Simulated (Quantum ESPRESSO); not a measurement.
# Electron bands of SnO₂

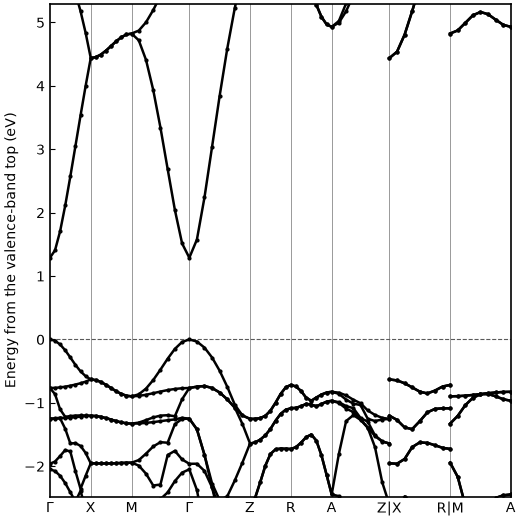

Cassiterite (SnO₂) in the tetragonal space group P4₂/mnm, with a = 4.738 Å and c = 3.187 Å. The plot shows bands taken from a PBE calculation by Quantum ESPRESSO (a plane-wave cutoff of 1143 eV). Dots are the computed points. Zero is the top of the valence band.

Both band edges lie at Γ on this path. The gap is 1.29 eV and direct on this path, to within 0.01 eV. PBE as a rule gives too small a gap, so the measured one is probably larger. The run leaves out spin–orbit coupling, which for Sn splits and shifts bands noticeably.

Measured cost of this study's runs, whether or not they are used above (Quantum ESPRESSO's pw.x, PBE, SnO2, 6 atoms, cutoff 84 Ry), all on 8 MPI ranks of Arm Neoverse V2, shared host:

| run | k-mesh | wall time |
| --- | --- | --- |
| SCF | 4×4×6 | 18 s |
| bands at fixed density | – | 9.2 s |

Each time is that of one step. Some steps read the files of earlier runs, which need not all be listed here.

[This study's Quantum ESPRESSO runs used version 7.5.]
